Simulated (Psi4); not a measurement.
# CH2F2 (difluoromethane), step by step

Aim: a structure relaxation (BLYP/def2-TZVP), then vibrational wavenumbers, then the excited states (TD-BLYP/def2-TZVP) of CH2F2 (difluoromethane). 

The calculation is run with Psi4 1.11.

**Experimental background.**

From NIST CCCBDB, for the gas: dipole moment 1.97 D.

The runs below are set against these values where they give the same quantity.

### Step 1. The system as given

CH2F2: 5 atoms, total charge 0, spin state singlet. As SMILES, `FCF`. All atoms were displaced at random from a relaxed shape. The run starts from this shape.

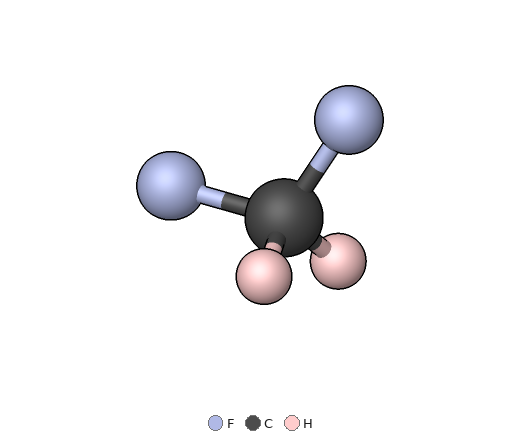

The structure, seen from a chosen angle (fluorine light blue, carbon dark grey, hydrogen pink).

### Step 2. A structure relaxation at BLYP/def2-TZVP (density fitting) (run 1)

calc.inp

```
memory 1.6 GB

molecule {
  0 1
  F     -1.101648     0.206818     0.673988
  C     -0.007532     0.012125    -0.067643
  F      1.070596    -0.125764     0.651709
  H     -0.158990    -0.955313    -0.595414
  H      0.148056     0.835270    -0.676193
  units angstrom
  symmetry c1
}

set {
  basis        def2-TZVP
  geom_maxiter 60
}

e = opt("blyp")
```

Command:

```console
$ psi4 -n 1 calc.inp calc.out
```

calc.out:

```text
[...]
  Running in c1 symmetry.
[...]
  Nuclear repulsion =   78.894273405679144
[...]
  Multiplicity = 1
[...]
  Nalpha       = 13
  Nbeta        = 13
[...]
    Number of basis functions: 105
[...]
   @DF-RKS iter   1:  -238.93183839259765   -1.07274e-01   5.21922e-03 ADIIS/DIIS
[...]
   @DF-RKS iter   7:  -239.06112223115426   -7.73070e-12   2.99234e-09 DIIS
[...]
    Orbital Energies [Eh]
    ---------------------
    Doubly Occupied:
       1A    -24.294663     2A    -24.294362     3A    -10.068608
       4A     -1.137335     5A     -1.087200     6A     -0.637700
       7A     -0.485393     8A     -0.482434     9A     -0.481905
      10A     -0.359921    11A     -0.358700    12A     -0.344874
      13A     -0.299156
[...]
  @DF-RKS Final Energy:  -239.06112223115426
   => Energetics <=
    Nuclear Repulsion Energy =             75.9985520812101782
    One-Electron Energy =                -482.0317941260008183
    Two-Electron Energy =                 194.0181404958867120
    DFT Exchange-Correlation Energy =     -27.0460206822503189
    Empirical Dispersion Energy =           0.0000000000000000
    VV10 Nonlocal Energy =                  0.0000000000000000
    Total Energy =                       -239.0611222311542576
[...]
  -Total Gradient:
     Atom            X                  Y                   Z
    ------   -----------------  -----------------  -----------------
       1       -0.000128460786     0.000043753377     0.000138088016
       2        0.000386067460    -0.000059304583     0.000069163346
       3       -0.000142781557     0.000042618027    -0.000000069902
       4       -0.000058755304     0.000009271768     0.000073631814
       5       -0.000056217165    -0.000011936984     0.000126342638
[...]
```

The script printed:

```text
Optimizer: Optimization complete!
```

Run time: 35 s. Hardware: 1 thread of Intel Xeon Platinum 8259CL at 2.50GHz (Skylake/Cascade Lake), shared host; peak memory 0.56 GiB.

Steps, from the record of the run:

| step | energy from the first frame kept (eV) | largest force (eV/Å) |
| --- | --- | --- |
| 0 | 0.0000 | 3.6497 |
| 1 | -0.2701 | 1.0058 |
| 2 | -0.2824 | 0.3282 |
| 3 | -0.2836 | 0.1445 |
| 4 | -0.2839 | 0.0483 |
| 5 | -0.2839 | 0.0204 |

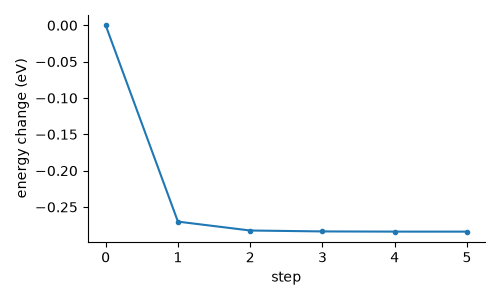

Energy along the run.

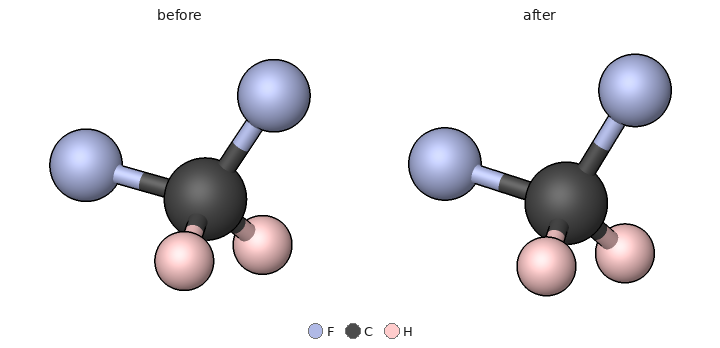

Before and after, at one scale.

After the run. Bond lengths: F1–C2 1.381 Å, C2–F3 1.380 Å, C2–H4 1.098 Å, C2–H5 1.098 Å. Angles: F1–C2–F3 108.7°, F1–C2–H4 108.5°, F1–C2–H5 108.5°, F3–C2–H4 108.6°, F3–C2–H5 108.6°, H4–C2–H5 114.0°.

### Step 3. Vibrational wavenumbers at BLYP/def2-TZVP (density fitting) (run 2)

job.in

```
memory 1600 MB

molecule mol {
  0 1
  F     -1.119635     0.221657     0.680323
  C     -0.016553    -0.003681    -0.119962
  F      1.095936    -0.132831     0.687055
  H     -0.166445    -0.946566    -0.662240
  H      0.124310     0.868213    -0.772138
  units angstrom
}

set basis def2-TZVP
set t 298.15
set rotational_symmetry_number 2

E = frequencies("blyp")
```

Command:

```console
$ psi4 job.in job.out -n 1
```

job.out:

```text
[...]
  Running in c1 symmetry.
[...]
  Nuclear repulsion =   75.998551581083561
[...]
  Multiplicity = 1
[...]
  Nalpha       = 13
  Nbeta        = 13
[...]
    Number of basis functions: 105
[...]
   @DF-RKS iter   1:  -238.95737055400264   -2.77717e-01   4.85159e-03 DIIS/ADIIS
[...]
   @DF-RKS iter  10:  -239.06112093487204   -1.97531e-11   5.05497e-09 DIIS
[...]
  @DF-RKS Final Energy:  -239.06112093487204
   => Energetics <=
    Nuclear Repulsion Energy =             75.9977871927392670
    One-Electron Energy =                -482.0303346064669086
    Two-Electron Energy =                 194.0173798442919519
    DFT Exchange-Correlation Energy =     -27.0459533654363682
    Empirical Dispersion Energy =           0.0000000000000000
    VV10 Nonlocal Energy =                  0.0000000000000000
    Total Energy =                       -239.0611209348720365
[...]
  -Total Gradient:
     Atom            X                  Y                   Z
    ------   -----------------  -----------------  -----------------
       1       -0.000150215429    -0.000083451403     0.000145969751
       2        0.000281871499    -0.000709068069     0.000153138336
       3       -0.000162032547    -0.000085944990     0.000007831750
       4        0.000009423772     0.000437191690     0.000443787306
       5        0.000021794817     0.000471851998    -0.000343977001
[...]
  ==> Harmonic Vibrational Analysis <==
[...]
  Freq [cm^-1]                 500.0784            997.4852           1047.6033
[...]
  IR activ [km/mol]             3.4625             250.2806            93.2154
[...]
  Freq [cm^-1]                1141.2736           1220.4927           1409.7960
[...]
  IR activ [km/mol]            15.1375              0.0001             14.4392
[...]
  Freq [cm^-1]                1484.0574           2967.8488           3038.1862
[...]
```

Standard output:

```text
Warning: used thermodynamics relations inappropriate for low-frequency modes: ['500.0784']
```

Run time: 2.5 min. Hardware: 1 thread of Intel Xeon Platinum 8259CL at 2.50GHz (Skylake/Cascade Lake), shared host; peak memory 0.55 GiB.

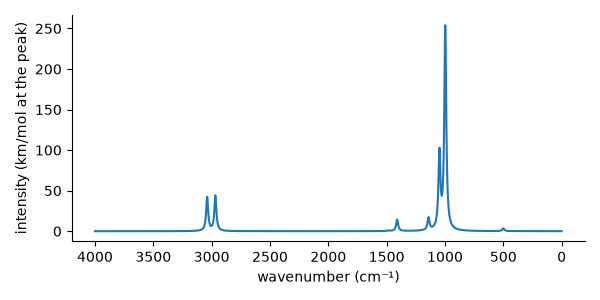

Harmonic infrared spectrum, unscaled, lines broadened by 10 cm⁻¹.

### Step 4. The excited states at TD-BLYP/def2-TZVP (density fitting, save jk yes) (run 3)

ch2f2.py

```python
import psi4

psi4.set_memory(1600000000)
psi4.set_num_threads(1)
psi4.core.set_output_file('psi4.out', False)

geom = psi4.geometry("""
0 1
F     -1.119635     0.221657     0.680323
C     -0.016553    -0.003681    -0.119962
F      1.095936    -0.132831     0.687055
H     -0.166445    -0.946566    -0.662240
H      0.124310     0.868213    -0.772138
symmetry c1
""")

psi4.set_options({
    'basis': 'def2-TZVP',
    'reference': 'rks',
    'save_jk': True,
})

from psi4.driver.procrouting.response.scf_response import tdscf_excitations
e_tot, wfn = psi4.energy('BLYP', molecule=geom, return_wfn=True)
states = tdscf_excitations(wfn, states=6, tda=False)
for k, s in enumerate(states, 1):
    print(f"root {k}: {s['EXCITATION ENERGY'] * 27.211386:.4f} eV  f = {s['OSCILLATOR STRENGTH (LEN)']:.4f}  {s['SYMMETRY']}")
print(f'total energy {e_tot:.8f} hartree = {e_tot * 27.211386:.5f} eV')
```

Command:

```console
$ python ch2f2.py
```

psi4.out:

```text
[...]
  Running in c1 symmetry.
[...]
  Nuclear repulsion =   75.998551581083561
[...]
  Multiplicity = 1
[...]
  Nalpha       = 13
  Nbeta        = 13
[...]
    Number of basis functions: 105
[...]
   @DF-RKS iter   1:  -238.95737055402472   -2.77717e-01   4.85159e-03 ADIIS/DIIS
[...]
   @DF-RKS iter   9:  -239.06112223121491   -5.36150e-09   7.67533e-08 DIIS
[...]
  @DF-RKS Final Energy:  -239.06112223121491
   => Energetics <=
    Nuclear Repulsion Energy =             75.9985515810835608
    One-Electron Energy =                -482.0318218259745322
    Two-Electron Energy =                 194.0181722581973247
    DFT Exchange-Correlation Energy =     -27.0460242445212806
    Empirical Dispersion Energy =           0.0000000000000000
    VV10 Nonlocal Energy =                  0.0000000000000000
    Total Energy =                       -239.0611222312149096
[...]
 Multipole Moments:
 ------------------------------------------------------------------------------------
     Multipole            Electronic (a.u.)      Nuclear  (a.u.)        Total (a.u.)
 ------------------------------------------------------------------------------------
 L = 1.  Multiply by 2.5417464519 to convert [e a0] to [Debye]
 Dipole X            :          0.0140342           -0.0173002           -0.0032660
 Dipole Y            :          0.1124491           -0.1568939           -0.0444449
 Dipole Z            :          1.8895073           -2.6293819           -0.7398746
 Magnitude           :                                                    0.7412155
[...]
                                    Excitation Energy         Total Energy        Oscillator Strength             Rotatory Strength
[...]
Excited State    1 (1 A):   0.33276 au   136.93 nm f = 0.0670
[...]
Excited State    3 (1 A):   0.36716 au   124.10 nm f = 0.0132
[...]
```

The script printed:

```text
root 1: 9.0547 eV  f = 0.0670  A
root 2: 9.3579 eV  f = 0.0000  A
root 3: 9.9910 eV  f = 0.0132  A
root 4: 10.1908 eV  f = 0.0090  A
root 5: 10.3508 eV  f = 0.0347  A
root 6: 10.5789 eV  f = 0.0000  A
total energy -239.06112223 hartree = -6505.18447 eV
```

Run time: 35 s. Hardware: 1 thread of Intel Xeon Platinum 8259CL at 2.50GHz (Skylake/Cascade Lake), shared host; peak memory 0.52 GiB.

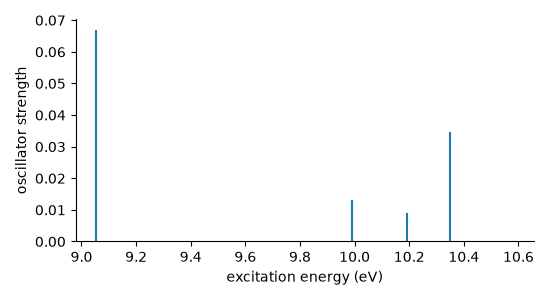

Vertical excitations as sticks.

The roots found:

```
excited state  energy (eV)  strength  label
            1        9.055    0.0670    A 1
            2        9.358    0.0000    A 1
            3        9.991    0.0132    A 1
            4       10.191    0.0090    A 1
            5       10.351    0.0347    A 1
            6       10.579    0.0000    A 1
```

### Step 5. Outcome

```
                                                                        quantity             value
                                  run 1, BLYP/def2-TZVP: total energy at the end     -239.06112 Eh
                                            run 1, BLYP/def2-TZVP: dipole moment            1.88 D
                                              run 1, BLYP/def2-TZVP: HOMO energy          -8.14 eV
                                              run 1, BLYP/def2-TZVP: LUMO energy           0.77 eV
                                            run 1, BLYP/def2-TZVP: HOMO–LUMO gap           8.91 eV
                               run 2, BLYP/def2-TZVP: lowest harmonic wavenumber          500 cm⁻¹
                              run 2, BLYP/def2-TZVP: highest harmonic wavenumber         3038 cm⁻¹
                                        run 2, BLYP/def2-TZVP: zero-point energy       82.6 kJ/mol
run 2, BLYP/def2-TZVP: ideal-gas entropy at 298.15 K (symmetry number 2 as used)  59.2 cal/(mol K)
                     run 3, TD-BLYP/def2-TZVP: ground-state or mean-field energy     -239.06112 Eh
                run 3, TD-BLYP/def2-TZVP: dipole moment (BLYP Kohn–Sham density)            1.88 D
                 run 3, TD-BLYP/def2-TZVP: HOMO energy (BLYP Kohn–Sham orbitals)          -8.14 eV
                 run 3, TD-BLYP/def2-TZVP: LUMO energy (BLYP Kohn–Sham orbitals)           0.77 eV
               run 3, TD-BLYP/def2-TZVP: HOMO–LUMO gap (BLYP Kohn–Sham orbitals)           8.91 eV
                              run 3, TD-BLYP/def2-TZVP: lowest excitation energy           9.05 eV
```

In words: The optimisation (run 1, BLYP/def2-TZVP) took 6 steps and changed the energy by -0.284 eV. All 9 modes (run 2, BLYP/def2-TZVP) are real, so the shape is a minimum at this level. At BLYP/def2-TZVP: Experiment gives 1.97 D for the dipole moment (NIST CCCBDB), so the computed value is 0.09 D (4 %) too low. The brightest of the 6 transitions from the ground state lies at 9.05 eV (137 nm, f = 0.067). The basis has no diffuse functions, so Rydberg states are missing or pushed up, and the true lowest state may lie lower. Roots above 8.1 eV lie over the negative of the HOMO energy, where those of Rydberg kind are poorly described; valence roots are less touched.
